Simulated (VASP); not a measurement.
# AlN: VASP by hand and through ASE

Aim: repeat a VASP run on AlN through ASE, from several structure formats, and find the equilibrium volume by several routes. All runs use r2SCAN. The start is a computed cell from the Materials Project.

Calculated with VASP 6.6.1; r2SCAN; plane waves and PAW (Al, N).

**1. The structure**

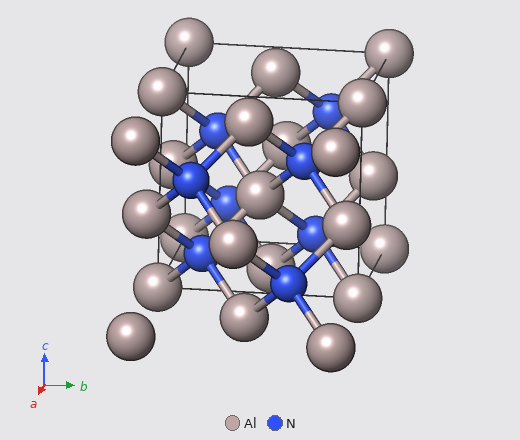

The starting structure, seen slightly off an axis (aluminium light grey, nitrogen blue). 2×1×1 cells are drawn. This picture shows the conventional cell, with its axes. Bonds to atoms that aren't drawn are left out. Some periodic images of atoms are drawn too.

**2. Reference run**

A single point writes out density, ELF and potential. r2SCAN adds the kinetic-energy density, costs more than a GGA and is run with LASPH.

The input, INCAR:

```
SYSTEM = AlN
PREC = Accurate
ENCUT = 520
EDIFF = 1E-06
NELM = 100
ISMEAR = -1
SIGMA = 0.05
LREAL = .FALSE.
ALGO = Normal
METAGGA = R2SCAN
LASPH = .TRUE.
NBANDS = 10
LORBIT = 11
LWAVE = .FALSE.
LCHARG = .TRUE.
ISIF = 2
LELF = .TRUE.
LVHAR = .TRUE.
```

The input, POSCAR:

```
AlN
1.0
    0.0000000000      2.1839935596      2.1839935596
    2.1839935596      0.0000000000      2.1839935596
    2.1839935596      2.1839935596      0.0000000000
Al N
1 1
Direct
    0.0000000000      0.0000000000      0.0000000000
    0.7500000000      0.7500000000      0.7500000000
```

The input, KPOINTS:

```
Automatic mesh
0
Gamma
9 9 9
0 0 0
```

The projector-augmented-wave data sets are Al and N (PBE family, release 64).

The run is started by

```bash
mpirun -np 2 vasp_std
```

Output:

```text
[banner, memory and clock lines left out]
running    2 mpi-ranks, on    1 nodes
 distrk:  each k-point on    2 cores,    1 groups
 distr:  one band on    1 cores,    2 groups

 POSCAR found type information on POSCAR AlN
 POSCAR found :  2 types and       2 ions
|                                                                             |
|               ----> ADVICE to this user running VASP <----                  |
|                                                                             |
|     You enforced a specific xc type in the INCAR file but a different       |
|     [... a line on the potential file left out ...]
|     I HOPE YOU KNOW WHAT YOU ARE DOING!                                     |
|                                                                             |

 LDA part: xc-table for (None), standard interpolation
 POSCAR, INCAR and KPOINTS ok, starting setup
 FFT: planning ... GRIDC
 FFT: planning ... GRID_SOFT
 FFT: planning ... GRID
 WAVECAR not read
 entering main loop
       N       E                     dE             d eps       ncg     rms          rms(c)
DAV:   1     0.627722855156E+01    0.62772E+01   -0.40047E+03   708   0.679E+02
DAV:   2    -0.225880724552E+02   -0.28865E+02   -0.27806E+02   866   0.148E+02
DAV:   3    -0.235105316441E+02   -0.92246E+00   -0.92144E+00   834   0.261E+01
DAV:   4    -0.235151725840E+02   -0.46409E-02   -0.46407E-02   782   0.203E+00
DAV:   5    -0.235152304898E+02   -0.57906E-04   -0.57906E-04   804   0.219E-01    0.888E+00
DAV:   6    -0.190472752707E+02    0.44680E+01   -0.91016E+00   766   0.163E+01    0.361E+00
DAV:   7    -0.191587517035E+02   -0.11148E+00   -0.41706E-01   766   0.480E+00    0.239E+00
DAV:   8    -0.191808326767E+02   -0.22081E-01   -0.41124E-02   718   0.199E+00    0.628E-01
DAV:   9    -0.191795526736E+02    0.12800E-02   -0.54142E-03   796   0.498E-01    0.155E-01
DAV:  10    -0.191797272210E+02   -0.17455E-03   -0.44065E-04   740   0.158E-01    0.276E-02
DAV:  11    -0.191797211168E+02    0.61042E-05   -0.38185E-05   786   0.397E-02    0.137E-02
DAV:  12    -0.191797187794E+02    0.23374E-05   -0.49762E-06   718   0.170E-02    0.274E-03
DAV:  13    -0.191797192980E+02   -0.51867E-06   -0.23451E-07   384   0.390E-03
   1 F= -.19179719E+02 E0= -.19179719E+02  d E =-.805520E-10
```

Elapsed: 19 s, on 2 MPI ranks of AMD EPYC 7R43, shared host; peak memory 0.18 GiB; 37 s of CPU time.

Lines that name or quote the potential files are left out of all logs, and their timing lines are given in words.

From OUTCAR (step 2):

```text
ion  position               nearest neighbor table
   1  0.000  0.000  0.000-   2 1.89   2 1.89   2 1.89   2 1.89
   2  0.750  0.750  0.750-   1 1.89   1 1.89   1 1.89   1 1.89

  LATTYP: Found a face centered cubic cell.
 ALAT       =     4.3679871192

 Subroutine GETGRP returns: Found 24 space group operations
 (whereof 24 operations were pure point group operations)

The static configuration has the point symmetry T_d .

 Found     35 irreducible k-points:

   k-points           NKPTS =     35   k-points in BZ     NKDIM =     35   number of bands    NBANDS=     10

   dimension x,y,z NGX =    24 NGY =   24 NGZ =   24
   dimension x,y,z NGXF=    48 NGYF=   48 NGZF=   48

   ENCUT  =  520.0 eV  38.22 Ry    6.18 a.u.   5.74  5.74  5.74*2*pi/ulx,y,z

   NELECT =       8.0000    total number of electrons

 k-points in reciprocal lattice and weights: Automatic mesh
   0.00000000  0.00000000  0.00000000       0.001
   0.11111111  0.00000000  0.00000000       0.011
   0.22222222  0.00000000  0.00000000       0.011
   0.33333333  0.00000000  0.00000000       0.011
   0.44444444  0.00000000  0.00000000       0.011
   0.11111111  0.11111111  0.00000000       0.008
   0.22222222  0.11111111  0.00000000       0.033
   0.33333333  0.11111111  0.00000000       0.033
   0.44444444  0.11111111  0.00000000       0.033
[...]
-0.33333333  0.44444444  0.11111111       0.033
  -0.33333333  0.44444444  0.22222222       0.033

 average (electrostatic) potential at core
       1 -74.5224       2 -62.7681

 E-fermi :   6.7032

 k-point     1 :       0.0000    0.0000    0.0000
  band No.  band energies     occupation
      1     -10.0486      2.00000
      2       5.6930      2.00000
      3       5.6930      2.00000
      4       5.6930      2.00000
      5      10.5855      0.00000
      6      19.2144      0.00000
      7      19.2144      0.00000
      8      19.2144      0.00000
      9      24.2274      0.00000
    ...

 k-point     2 :       0.1111    0.0000    0.0000
  band No.  band energies     occupation
      1      -9.8681      2.00000
      2       4.7327      2.00000
      3       5.6295      2.00000
      4       5.6295      2.00000
      5      11.3699      0.00000
      6      18.7575      0.00000
      7      19.3745      0.00000
      8      19.3745      0.00000
      9      22.8640      0.00000
    ...

 k-point     3 :       0.2222    0.0000    0.0000
  band No.  band energies     occupation
      1      -9.3643      2.00000
      2       2.8846      2.00000
      3       5.4773      2.00000
      4       5.4773      2.00000
      5      12.6463      0.00000
      6      17.8633      0.00000
      7      19.1114      0.00000
      8      19.1114      0.00000
      9      22.6505      0.00000
    ...

  Total       -0.0166553     -0.0166553     -0.0166553      0.0000000     -0.0000000      0.0000000
  in kB       -1.2807913     -1.2807913     -1.2807913      0.0000000     -0.0000000      0.0000000
  external PRESSURE =      -1.2807913 kB  Pullay stress =       0.0000000 kB

  energy-cutoff  :      520.00
  volume of cell :       20.83
      direct lattice vectors                 reciprocal lattice vectors
     0.000000000  2.183993560  2.183993560    -0.228938404  0.228938404  0.228938404
     2.183993560  0.000000000  2.183993560     0.228938404 -0.228938404  0.228938404
     2.183993560  2.183993560  0.000000000     0.228938404  0.228938404 -0.228938404

 POSITION                                       TOTAL-FORCE (eV/Angst)
 -----------------------------------------------------------------------------------
      0.00000      0.00000      0.00000         0.000000      0.000000      0.000000
      3.27599      3.27599      3.27599        -0.000000     -0.000000     -0.000000
 -----------------------------------------------------------------------------------
    total drift:                                0.000000      0.000000      0.000001

  FREE ENERGIE OF THE ION-ELECTRON SYSTEM (eV)
  ---------------------------------------------------
  free  energy   TOTEN  =       -19.1797192980 eV

  energy  without entropy=      -19.1797192980  energy(sigma->0) =      -19.17971930

 total charge
# of ion       s       p       d       tot
------------------------------------------
    1        0.369   0.454   0.000   0.823
    2        1.231   2.668   0.000   3.899
--------------------------------------------------
tot          1.600   3.122   0.000   4.722

[... 3 further parts left out ...]
```

The gap is read on the k-mesh alone, so it is an upper bound where the band edges lie off the mesh. The PAW data sets were made with PBE, which is usual practice but a small mismatch for other functionals.

This step gave:

- SCF cycles: 13
- electrons: 8
- bands: 10
- irreducible k-points: 35
- symmetry operations: 24
- free energy (TOTEN): -19.18 eV
- Fermi energy: 6.703 eV
- pressure: -0.1281 GPa
- metallic: no
- valence top at k: 0, 0, 0
- conduction bottom at k: 0.4444, 0.4444, 0
- least direct gap at k: 0, 0, 0
- gap on the k-mesh: 4.123 eV
- least direct gap on the k-mesh: 4.893 eV

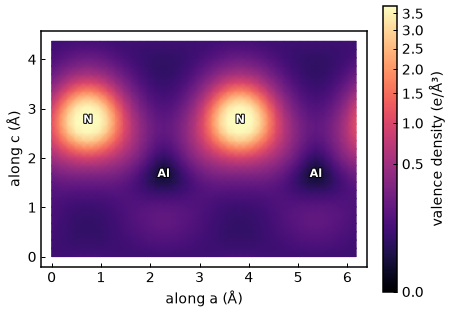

Valence density in the ac plane of a cell with a along [110], b along [-110] and c along [001] of the cube at fractional y = 0.000, with atoms of Al and N within 0.2 Å of it. It is the smooth field of the valence electrons, not physical close to the nuclei. The map starts off the cell's origin, so that atoms lie inside it. The colour scale is stretched toward low values.

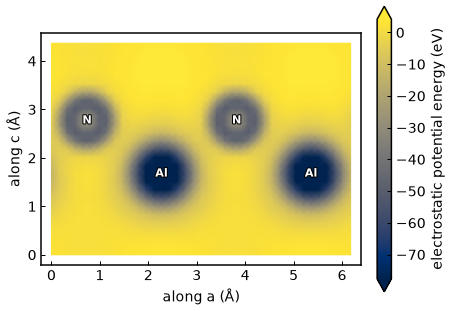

Electrostatic potential energy in the ac plane of a cell with a along [110], b along [-110] and c along [001] of the cube at fractional y = 0.000, with atoms of Al and N within 0.2 Å of it. With pseudopotentials it is smooth inside the atoms' cores, unlike the true potential. The map starts off the cell's origin, so that atoms lie inside it.

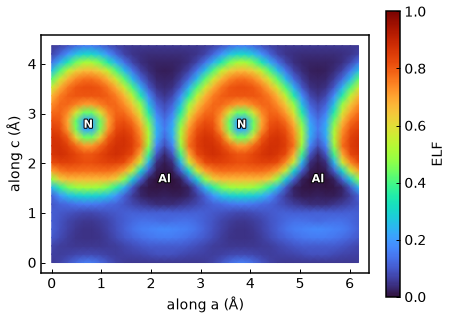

ELF in the ac plane of a cell with a along [110], b along [-110] and c along [001] of the cube at fractional y = 0.000, with atoms of Al and N within 0.2 Å of it. It is the smooth field of the valence electrons, not physical close to the nuclei. The map starts off the cell's origin, so that atoms lie inside it.

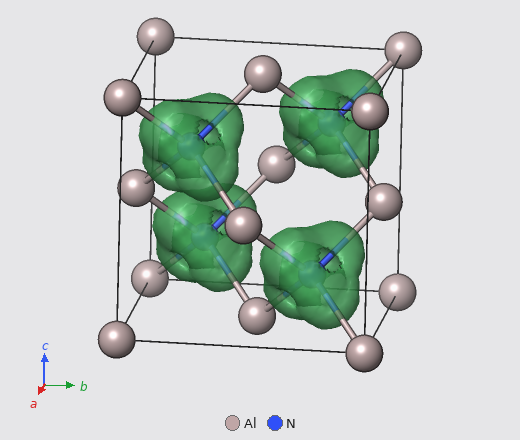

Surface of ELF = 0.8. Bonds to atoms that aren't drawn are left out.

The pressure is -0.13 GPa and the largest force 0.000 eV/Å.

**3. Self-consistent run (r2SCAN, through ASE)**

The single point through ASE, with the structure read from an extended xyz file.

The input, run.py:

```python
import numpy as np
from ase.calculators.vasp import Vasp
from ase.io import read
from ase.dft.bandgap import bandgap

atoms = read('AlN.xyz')

calc = Vasp(
    xc='r2scan',
    pp='PBE',
    prec='Accurate',
    encut=520,
    ediff=1e-06,
    nelm=100,
    ismear=-1,
    sigma=0.05,
    lreal=False,
    algo='Normal',
    lasph=True,
    nbands=10,
    lorbit=11,
    lwave=False,
    lcharg=False,
    kpar=2,
    isif=2,
    pp_version='64',
    setups={'Al': '', 'N': ''},
    kpts=(9, 9, 9),
    gamma=True,
    txt='vasp.out',
)
atoms.calc = calc

print("energy (eV):", round(atoms.get_potential_energy(), 6))
print("Fermi level (eV):", round(calc.get_fermi_level(), 4))
print("forces (eV/A):")
print(np.round(atoms.get_forces(), 4))
print("stress (GPa, Voigt, tension positive):", np.round(atoms.get_stress() * 160.21766, 3))
gap, p1, p2 = bandgap(calc, direct=False)
print("gap on the mesh (eV):", round(gap, 4))
```

The input, AlN.xyz:

```xyz
2
Lattice="0.0000000000 2.1839935596 2.1839935596 2.1839935596 0.0000000000 2.1839935596 2.1839935596 2.1839935596 0.0000000000" Properties=species:S:1:pos:R:3 pbc="T T T"
Al     0.0000000000      0.0000000000      0.0000000000
N      3.2759903394      3.2759903394      3.2759903394
```

The run is started by

```bash
export ASE_VASP_COMMAND="mpirun -np 2 vasp_std"
python run.py
```

Output:

```text
energy (eV): -19.179719
Fermi level (eV): 6.7032
forces (eV/A):
[[-0. -0. -0.]
 [ 0.  0.  0.]]
stress (GPa, Voigt, tension positive): [ 0.128  0.128  0.128  0.    -0.    -0.   ]
gap on the mesh (eV): 4.1233
```

Run time: 21 s. Hardware: 2 MPI ranks; peak memory 0.21 GiB; 38 s of CPU time.

ASE turned this into the INCAR:

```
ENCUT = 520.000000
SIGMA = 0.050000
EDIFF = 1.00e-06
ALGO = Normal
METAGGA = R2SCAN
PREC = Accurate
ISIF = 2
ISMEAR = -1
KPAR = 2
LORBIT = 11
NBANDS = 10
NELM = 100
LASPH = .TRUE.
LCHARG = .FALSE.
LWAVE = .FALSE.
LREAL = .FALSE.
```

The KPOINTS that ASE wrote:

```
KPOINTS created by Atomic Simulation Environment
0
Gamma
9 9 9
0 0 0
```

VASP's own log, vasp.out:

```text
[banner, memory and clock lines left out]
running    2 mpi-ranks, on    1 nodes
 distrk:  each k-point on    1 cores,    2 groups
 distr:  one band on    1 cores,    1 groups

 POSCAR found type information on POSCAR AlN
 POSCAR found :  2 types and       2 ions
 [... a notice as in an earlier step ...]

 LDA part: xc-table for (None), standard interpolation
 POSCAR, INCAR and KPOINTS ok, starting setup
 FFT: planning ... GRIDC
 FFT: planning ... GRID_SOFT
 FFT: planning ... GRID
 WAVECAR not read
 entering main loop
       N       E                     dE             d eps       ncg     rms          rms(c)
DAV:   1     0.627722855174E+01    0.62772E+01   -0.40047E+03   708   0.679E+02
DAV:   2    -0.225880724553E+02   -0.28865E+02   -0.27806E+02   866   0.148E+02
[... 8 cycles as in an earlier step ...]
DAV:  11    -0.191797211167E+02    0.61042E-05   -0.38185E-05   786   0.397E-02    0.137E-02
DAV:  12    -0.191797187793E+02    0.23374E-05   -0.49762E-06   718   0.170E-02    0.274E-03
DAV:  13    -0.191797192981E+02   -0.51873E-06   -0.23451E-07   384   0.390E-03
   1 F= -.19179719E+02 E0= -.19179719E+02  d E =-.805520E-10
```

Parts of OUTCAR (step 3):

```text
The static configuration has the point symmetry T_d .

 Found     35 irreducible k-points:

   NELECT =       8.0000    total number of electrons

 E-fermi :   6.7032

  Total       -0.0166553     -0.0166553     -0.0166553      0.0000000     -0.0000000      0.0000000
  in kB       -1.2807912     -1.2807912     -1.2807912      0.0000000     -0.0000000      0.0000000
  external PRESSURE =      -1.2807912 kB  Pullay stress =       0.0000000 kB

 POSITION                                       TOTAL-FORCE (eV/Angst)
 -----------------------------------------------------------------------------------
      0.00000      0.00000      0.00000        -0.000000     -0.000000     -0.000000
      3.27599      3.27599      3.27599         0.000000      0.000000      0.000000
 -----------------------------------------------------------------------------------
    total drift:                                0.000000      0.000000      0.000001

  FREE ENERGIE OF THE ION-ELECTRON SYSTEM (eV)
  ---------------------------------------------------
  free  energy   TOTEN  =       -19.1797192981 eV

[... 16 parts as in an earlier step ...]

[... 1 further part left out ...]
```

The energy equals that of the run typed by hand within 0.01 meV an atom.

[end of part 1 of 3]

[Lines on the potential files, build, host, timing and source positions are cut from VASP's logs without a mark.]

[Logs are printed without paths, hosts, clocks, repeated set-up lines and the standing remarks that a program may print on its own settings, such as how far it seeks lower states.]

[Hosts, paths, dates, database ids (printed as entryN), source tags and the programs' standing remarks are cut or masked in the printed files.]

[A measured line is paired with the nearest computed mode of its activity, which favours agreement.]

[In band tables of VASP the shares of atoms and orbitals are scaled to a sum of 1 inside the atoms' spheres.]
